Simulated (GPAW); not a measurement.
## How Sc absorbs and reflects light

Aim: the dielectric function of Sc, and the optical constants that follow from it.

Program: GPAW 26.7.0. Level of theory: DFT, PBE, plane-wave PAW (GPAW data sets), scalar-relativistic, RPA, optical limit. Results are calculated unless marked as measured.

## 1. The starting structure

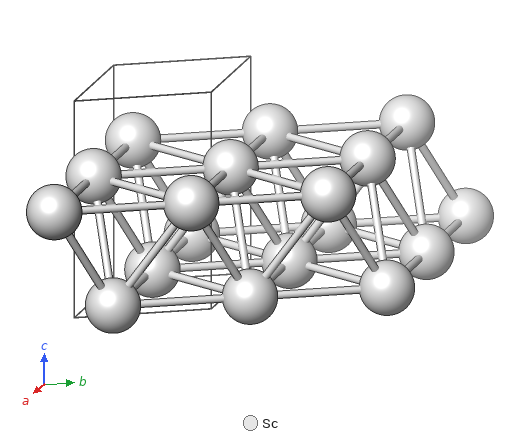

The starting structure, seen slightly off an axis (scandium white). 3×3×1 cells are drawn.

## 2. Ground state

The self-consistent density comes first; it also tells whether there is a gap, which decides the occupations and the need for a Drude term.

This step: DFT, PBE, plane-wave PAW (GPAW data sets), scalar-relativistic, ground state (GPAW 26.7.0).

gs.py

```python
from ase import Atoms
from ase.dft.bandgap import bandgap
from gpaw import GPAW, PW, FermiDirac

atoms = Atoms(['Sc', 'Sc'],
              cell=[[3.309000000000, 0.000000000000, 0.000000000000],
                    [-1.654500000000, 2.865678061100, 0.000000000000],
                    [0.000000000000, 0.000000000000, 5.273300000000]],
              scaled_positions=[[0.666666666700, 0.333333333300, 0.750000000000],
                                [0.333333333300, 0.666666666700, 0.250000000000]],
              pbc=[True, True, True])
atoms.calc = GPAW(mode=PW(500), xc='PBE', kpts={'size': (9, 9, 4), 'gamma': True},
                  occupations=FermiDirac(0.05), maxiter=150, txt='gs.txt')
print('energy (eV)', atoms.get_potential_energy())
print('Fermi level (eV)', atoms.calc.get_fermi_level())
print('valence electrons', atoms.calc.get_number_of_electrons())
print('gap (eV)', bandgap(atoms.calc, output=None)[0])
print('direct gap (eV)', bandgap(atoms.calc, direct=True, output=None)[0])
atoms.calc.write('gs.gpw')
```

Launch:

```console
> OMP_NUM_THREADS=1 python gs.py
```

Numbers of over 12 decimals in the logs are rounded to 6 here.

The program printed:

```text
__  _  _
 | _ |_)|_||  |
 |__||  | ||/\| - 26.7.0

Versions:
  Python: 3.12.14
  ASE:    3.29.0
  Numpy:  2.5.5
  Scipy:  1.18.1
  Libxc:  7.0.0

Input parameters:
  mode=PW(ecut=500.0),
  kpts=MonkhorstPack(size=(9, 9, 4), gamma=True),
  maxiter=150,
  occupations=Occupations(name='fermi-dirac', width=0.05, fixmagmom=False),
  xc=XC(name='PBE')

Diagonalizing LCAO Hamiltonian
Converting LCAO to pw mode

           Sc

        Sc

Atoms  # Å, Bohr magnetons
|   | symbol |         x |        y |        z |    initial magnetic moments |
| 0 |     Sc |  1.654500 | 0.955226 | 3.954975 | ( 0.0000,  0.0000,  0.0000) |
| 1 |     Sc | -0.000000 | 1.910452 | 1.318325 | ( 0.0000,  0.0000,  0.0000) |

Unit cell  # Å
| periodic |         x |        y |        z |  lengths |     angles |
|      yes |  3.309000 | 0.000000 | 0.000000 | 3.309000 |  90.000000 |
|      yes | -1.654500 | 2.865678 | 0.000000 | 3.309000 |  90.000000 |
|      yes |  0.000000 | 0.000000 | 5.273300 | 5.273300 | 120.000000 |

Number of symmetries: 12
Symmetry operations  # r_c * U_cc + t_c -> r_c
|    | kind |            matrix            |
|  0 |  σ   |  1, 1, 0,  0,-1, 0,  0, 0, 1 |
|  1 |  S6  |  1, 1, 0, -1, 0, 0,  0, 0,-1 |
|  2 |  E   |  1, 0, 0,  0, 1, 0,  0, 0, 1 |
|  3 |  C2  |  1, 0, 0, -1,-1, 0,  0, 0,-1 |
|  4 |  C2  |  0, 1, 0,  1, 0, 0,  0, 0,-1 |
|  5 |  C3  |  0, 1, 0, -1,-1, 0,  0, 0, 1 |
|  6 |  S6  |  0,-1, 0,  1, 1, 0,  0, 0,-1 |
|  7 |  σ   |  0,-1, 0, -1, 0, 0,  0, 0, 1 |
|  8 |  σ   | -1, 0, 0,  1, 1, 0,  0, 0, 1 |
|  9 |  i   | -1, 0, 0,  0,-1, 0,  0, 0,-1 |
| 10 |  C3  | -1,-1, 0,  1, 0, 0,  0, 0, 1 |
| 11 |  C2  | -1,-1, 0,  0, 1, 0,  0, 0,-1 |

BZ-sampling:
  Number of BZ points: 324
  Number of IBZ points: 43

  Monkhorst-Pack size: [9, 9, 4]
  Monkhorst-Pack shift: [0.0, 0.0, 0.125]

K-points  # in reciprocal-cell coordinates
|     |                                coordinates |     weight |
|   0 | (  0.00000000,   0.00000000,   0.00000000) | 0.00308642 |
|   1 | (  0.00000000,   0.00000000,   0.25000000) | 0.00617284 |
|   2 | (  0.00000000,   0.00000000,   0.50000000) | 0.00308642 |
|   3 | (  0.11111111,   0.00000000,  -0.25000000) | 0.01851852 |
|   4 | (  0.11111111,   0.00000000,   0.00000000) | 0.01851852 |
|   5 | (  0.11111111,   0.00000000,   0.25000000) | 0.01851852 |
|   6 | (  0.11111111,   0.00000000,   0.50000000) | 0.01851852 |
|   7 | (  0.22222222,  -0.11111111,   0.00000000) | 0.01851852 |
|   8 | (  0.22222222,  -0.11111111,   0.25000000) | 0.03703704 |
|   9 | (  0.22222222,  -0.11111111,   0.50000000) | 0.01851852 |
| ... |                                            |            |
|  42 | (  0.44444444,   0.44444444,   0.50000000) | 0.01851852 |

Plane wave coefficients: 1296
Cutoff: 500.0 eV

Spin-components: 1 (collinear spins)
Bands:           18
Projectors:      12
Spin-degeneracy: 2
Datatype:        complex128

Parallelization:
  kpt:    1
  domain: 1
  band:   1

Density:
  Valence electrons: 22.0
  Components: 1
  Grid points: [18 18 28]
  Charge: 0.0  # |e|

Potential:
  Grid points: [18 18 28]

species:
  Sc:
    name:    Scandium
    id:
    Z:       21.0
    valence: 11
    core:    10
    charge:  0.0  # [|e|]
    compensation charges:
      type: gauss
      rc: 0.39  # [Å]
      lmax: 2
    cutoffs:
      filter: 2.14  # [Å]
      core: 1.08  # [Å]
    projectors
    | kind |    occ | energy [eV] | rcut [Å] |
    |   3s |  2.000 |     -55.031 |    1.228 |
    |   4s |  2.000 |      -4.183 |    1.228 |
    |   3p |  6.000 |     -33.625 |    1.281 |
    |   4p |  0.000 |      -1.467 |    1.281 |
    |   3d |  1.000 |      -3.233 |    1.196 |
    |    d |        |      23.979 |    1.196 |

    Using partial waves for Sc as LCAO basis

Reference energy: -41577.766241  # eV

eigensolver:
  PPCG
  Converge bands: occupied
  niter=2

density mixing:
  MSR1-Mixer
  Pratt-step length: 0.05
  Maximum mixing coefficient: 0.75
  Old densities: 10
  SVD Regularization: 0.005
  Good broyden scale: 1.0
  Trust region scale: 1.0
  Backstep threshold: 4.0
  History deletion threshold: 6.0
  Fourier metric: weight=20.0, sigma=0.015

occupation numbers:
  Fermi-Dirac:
    width: 0.0500  # eV

poisson solver:
  ecut: 4000.0  # eV

xc functional:
  name: PBE with 2 nearest neighbor stencil

convergence criteria:
- Maximum [total energy] change in last 3 cyles: 0.0005 eV / valence electron
- Maximum integral of absolute [dens]ity change: 0.0001 electrons / valence electron
- Maximum integral of absolute [eigenst]ate change: 4e-08 eV^2 / valence electron
maximum number of iterations: 150

SCF iterations
|iter     |      energy | eigst |  dens |
|iter:   1||   -9.502817 | +0.39 |       |
|iter:   2||   -9.477454 | -0.48 | -1.37 |
|iter:   3||   -9.330999 | -0.81 | -1.40 |
|iter:   4||   -9.335903 | -1.69 | -2.04 |
|iter:   5||   -9.337937c| -2.67 | -2.31 |
|iter:   6||   -9.337963c| -3.68 | -3.50 |
|iter:   7||   -9.337967c| -4.25 | -3.93 |
|iter:   8||   -9.337967c| -5.12 | -4.68c|
|iter:   9||   -9.337967c| -5.76 | -5.21c|
|iter:  10||   -9.337967c| -6.62 | -5.89c|
|iter:  11||   -9.337967c| -7.19 | -6.23c|
|iter:  12||   -9.337967c| -7.90c| -6.63c|

Converged in 12 steps
SCF loop duration: 25.356 s (2.113 s/step)
Energy contributions relative to reference atoms: (reference = -41577.766241)

Energy contributions:
  Kinetic:          -2.086474
  Coulomb:           2.130323
  Zero:              0.315056
  External:          0.000000
  Xc:               -9.681904
  Entropy:          -0.029935
  Spinorbit:         0.000000
  ----------------------------
  Free energy:      -9.352934
  Extrapolated:     -9.337967

dipole moment: (0.000000, 0.000000, 0.000001)  # |e|*Ang

Fermi level: 5.533
Eigenvalues  # (at kpt = [0.000, 0.000, 0.000])
| band index |      eig [eV] | occ [0-2] |
|          0 |       -43.934 |     2.000 |
|        ... |               |           |
|          2 |       -22.732 |     2.000 |
|          3 |       -22.417 |     2.000 |
|          4 |       -22.417 |     2.000 |
|          5 |       -22.360 |     2.000 |
|          6 |       -22.360 |     2.000 |
|          7 |       -22.337 |     2.000 |
|          8 |         0.432 |     2.000 |
|          9 |         3.886 |     2.000 |
|         10 |         5.939 |     0.001 |
|         11 |         7.135 |     0.000 |
|         12 |         7.135 |     0.000 |
|         13 |         7.253 |     0.000 |
|         14 |         7.542 |     0.000 |
|         15 |         7.542 |     0.000 |
|         16 |         7.908 |     0.000 |
|         17 |         7.908 |     0.000 |

No gap
No difference between direct/indirect transitions

--- standard output ---
energy (eV) -9.337967
Fermi level (eV) 5.533322
valence electrons 22.0
gap (eV) 0.0
direct gap (eV) 0.0
```

It took 32 s on 1 thread of Intel Xeon at 2.70GHz, shared host; peak memory 0.15 GiB.

This step gave:

* energy: -9.338 eV
* Fermi energy: 5.533 eV
* electrons: 22

There are states at the Fermi level within the smearing, so the occupations stay smeared and the carriers get a Drude term.

## 3. Bands for the response

At the fixed density, many empty bands are solved on the mesh of the response, since the spectrum sums over them.

This step: DFT, PBE, plane-wave PAW (GPAW data sets), scalar-relativistic, bands at fixed density (GPAW 26.7.0).

nscf.py

```python
from ase.dft.bandgap import bandgap
from gpaw import GPAW, FermiDirac

calc = GPAW('gs.gpw').fixed_density(kpts={'size': (15, 15, 8), 'gamma': True}, nbands=42, convergence={'bands': 36},
                                    occupations=FermiDirac(0.05), txt='nscf.txt')
print('gap (eV)', bandgap(calc, output=None)[0])
print('direct gap (eV)', bandgap(calc, direct=True, output=None)[0])
print('top band over the Fermi level (eV)', min(calc.get_eigenvalues(kpt=k)[35] for k in range(len(calc.get_ibz_k_points()))) - calc.get_fermi_level())
calc.write('full.gpw', mode='all')
```

Launch:

```console
> OMP_NUM_THREADS=1 python nscf.py
```

The program printed:

```text
Diagonalizing LCAO Hamiltonian
Converting LCAO to pw mode
convergence criteria:
- Maximum integral of absolute [eigenst]ate change: 4e-08 eV^2 / valence electron
maximum number of iterations: 150

SCF iterations
|iter     |      energy | eigst |  dens |
|iter:   1||             | +3.38 |       |
|iter:   2||             | +2.42 |       |
|iter:   3||             | +1.72 |       |
|iter:   4||             | +1.17 |       |
|iter:   5||             | +0.76 |       |
|iter:   6||             | +0.38 |       |
|iter:   7||             | +0.03 |       |
|iter:   8||             | -0.38 |       |
|iter:   9||             | -0.79 |       |
|iter:  10||             | -1.24 |       |
|iter:  11||             | -1.67 |       |
|iter:  12||             | -2.13 |       |
|iter:  13||             | -2.57 |       |
|iter:  14||             | -3.03 |       |
|iter:  15||             | -3.47 |       |
|iter:  16||             | -3.91 |       |
|iter:  17||             | -4.35 |       |
|iter:  18||             | -4.78 |       |
|iter:  19||             | -5.23 |       |
|iter:  20||             | -5.65 |       |
|iter:  21||             | -6.08 |       |
|iter:  22||             | -6.47 |       |
|iter:  23||             | -6.85 |       |
|iter:  24||             | -7.14 |       |
|iter:  25||             | -7.46c|       |
SCF steps: 25
  __  _  _
 | _ |_)|_||  |
 |__||  | ||/\| - 26.7.0

Versions:
  Python: 3.12.14
  ASE:    3.29.0
  Numpy:  2.5.5
  Scipy:  1.18.1
  Libxc:  7.0.0

Input parameters:
  mode=PW(ecut=500.0),
  convergence={'bands': 36},
  gpts=array([18, 18, 28]),
  kpts=MonkhorstPack(size=(15, 15, 8), gamma=True),
  maxiter=150,
  nbands=42,
  occupations=Occupations(name='fermi-dirac', width=0.05, fixmagmom=False),
  parallel={},
  xc=XC(name='PBE')

--- standard output ---
gap (eV) 0.0
direct gap (eV) 0.0
top band over the Fermi level (eV) 21.148251
```

It took 7.8 min on 1 thread; peak memory 0.35 GiB.

## 4. Dielectric function, RPA

Transitions between filled and empty bands, summed over the zone, give the optical response, so mesh, band count and broadening shape it.

The induced potential is part of this response.

This step: DFT, PBE, plane-wave PAW (GPAW data sets), scalar-relativistic, RPA, optical limit (GPAW 26.7.0).

df.py

```python
from gpaw.response.df import DielectricFunction

df = DielectricFunction('full.gpw', frequencies={'type': 'nonlinear', 'domega0': 0.03, 'omega2': 8},
                        ecut=50,
                        eta=0.15,
                        nbands=36,
                        rate=0.05,
                        txt='df.txt')
for direction in ['x', 'z']:
    df.get_dielectric_function(xc='RPA', direction=direction, filename=f'df_{direction}.csv')
```

Launch:

```console
> OMP_NUM_THREADS=1 python df.py
```

The program printed:

```text
Using integrator: PointIntegrator
NonLinearFrequencyDescriptor(from 0.000 to 76.487 eV, 515 points)
Nonperiodic BCs:  [False False False]
Using integrator: PointIntegrator
NonLinearFrequencyDescriptor(from 0.000 to 76.487 eV, 515 points)
Nonperiodic BCs:  [False False False]
Using integrator: PointIntegrator

Calculating chi0 body with:
    Ground state adapter containing:
    Number of spins: 1
    Number of kpoints: 1800
    Number of irreducible kpoints: 192
    Number of completely occupied states: 8
    Number of partially occupied states: 14

    Linear response parametrization:
    q_c: [0.0, 0.0, 0.0]
    Number of frequency points: 515
    Planewave cutoff: 50.0
    Number of bands: 36
    Number of planewaves: 37
    Broadening (eta): 0.15

Integrating chi0 body.

Symmetries of q_c:
    Direct symmetries (Uq -> q): 12
    Indirect symmetries (TUq -> q): 0
In total 12 allowed symmetries.

192 groups of equivalent kpoints. 89.333333% reduction.

Integral kind: spectral function

Calculating chi0 optical extensions with:
    Ground state adapter containing:
    Number of spins: 1
    Number of kpoints: 1800
    Number of irreducible kpoints: 192
    Number of completely occupied states: 8
    Number of partially occupied states: 14

    Linear response parametrization:
    Number of frequency points: 515
    Planewave cutoff: 50.0
    Number of bands: 36
    Number of planewaves: 37
    Broadening (eta): 0.15
Integrating chi0 head and wings.

Symmetries of q_c:
    Direct symmetries (Uq -> q): 12
    Indirect symmetries (TUq -> q): 0
In total 12 allowed symmetries.

192 groups of equivalent kpoints. 89.333333% reduction.

Integral kind: spectral function wings

Calculating drude chi0 with:
    Number of frequency points:515
    Plasma frequency decay rate: 0.05 eV

    Ground state adapter containing:
    Number of spins: 1
    Number of kpoints: 1800
    Number of irreducible kpoints: 192
    Number of completely occupied states: 8
    Number of partially occupied states: 14

Symmetries of q_c:
    Direct symmetries (Uq -> q): 12
    Indirect symmetries (TUq -> q): 0
In total 12 allowed symmetries.

192 groups of equivalent kpoints. 89.333333% reduction.

Integral kind: intraband
Plasma frequency:
[[2.71-0.j 0.  -0.j 0.  +0.j]
 [0.  -0.j 2.71-0.j 0.  -0.j]
 [0.  +0.j 0.  -0.j 4.37+0.j]]
```

Wall time 51 s (1 thread); peak memory 0.24 GiB.

Some rows of df_x.csv (energy; Re and Im without local fields; Re and Im with them):

```text
0.000000, 3002.199147, -0.000000, 3001.070053, -0.000000
0.429336, -12.607978, 30.724600, -13.499613, 30.207466
0.878195, 10.201350, 24.080175, 9.541521, 23.135637
1.347938, 4.860396, 23.654285, 5.119235, 22.346340
1.840057, -1.828798, 18.834461, -0.785690, 18.723358
2.356191, -3.948261, 11.653326, -4.067055, 12.045358
2.898142, -3.409135, 7.927624, -3.451765, 7.873476
3.467895, -1.425346, 6.357936, -1.359352, 6.278143
4.067647, -2.700729, 5.657316, -2.644366, 5.727433
4.699832, -0.978961, 2.814001, -0.970282, 2.821157
5.367152, 1.703085, 3.290191, 1.725569, 3.258729
6.072622, -2.934487, 6.128531, -2.821468, 6.409442
6.819608, -0.526733, 2.334868, -0.647715, 2.299232
7.611886, -1.775059, 3.143055, -1.681912, 3.232149
8.453705, -1.602215, 1.797929, -1.610761, 1.922546
9.349861, -1.075584, 0.931943, -1.137664, 1.023115
10.305790, -0.556093, 0.601740, -0.630538, 0.680816
11.327680, -0.222099, 0.396703, -0.309011, 0.467834
12.422601, 0.057147, 0.246142, -0.055068, 0.305310
13.598673, 0.283338, 0.197138, 0.161623, 0.250056
```

The Im ε has structure finer than the step of the table below, so its rows give means over 0.5 eV, whole bins alone (the curve runs from 0.305 to 14.0 eV). Peaks (eV: height): E ∥ x 5.92: 7.93; E ∥ z 1.63: 21.8, 5.82: 6.08.

Sum at mesh points, not converged in k. Im ε against photon energy; means over each step:

```tsv
photon energy (eV)	E ∥ x	E ∥ z
1.0	23.8	14.3
1.5	22.0	19.8
2.0	17.2	19.8
2.5	11.0	14.5
3.0	7.42	8.07
3.5	6.57	6.77
4.0	6.07	5.64
4.5	3.45	3.22
5.0	2.78	2.57
5.5	4.23	3.84
6.0	6.58	4.86
6.5	2.93	2.59
7.0	3.02	3.25
7.5	3.34	3.05
8.0	2.50	2.84
8.5	1.85	1.98
9.0	1.21	1.03
9.5	0.942	0.762
10.0	0.760	0.539
10.5	0.656	0.368
11.0	0.529	0.361
11.5	0.455	0.379
12.0	0.386	0.380
12.5	0.305	0.262
13.0	0.295	0.224
13.5	0.258	0.308
```

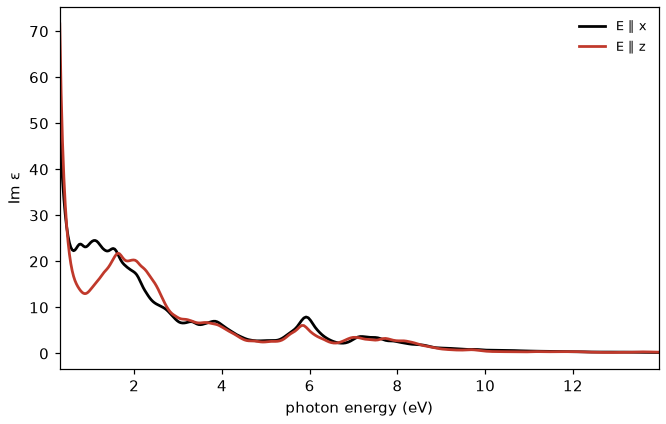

Im ε against photon energy.

(Part 1 of 2 ends here.)

[Machine, clock and banner lines and Python warnings are left out of the logs.]

[Logs are printed without paths, hosts, clocks, repeated set-up lines and the standing remarks that a program may print on its own settings, such as how far it seeks lower states.]

[Hosts, paths, dates, database ids (printed as entryN), source tags and the programs' standing remarks are cut or masked in the printed files.]
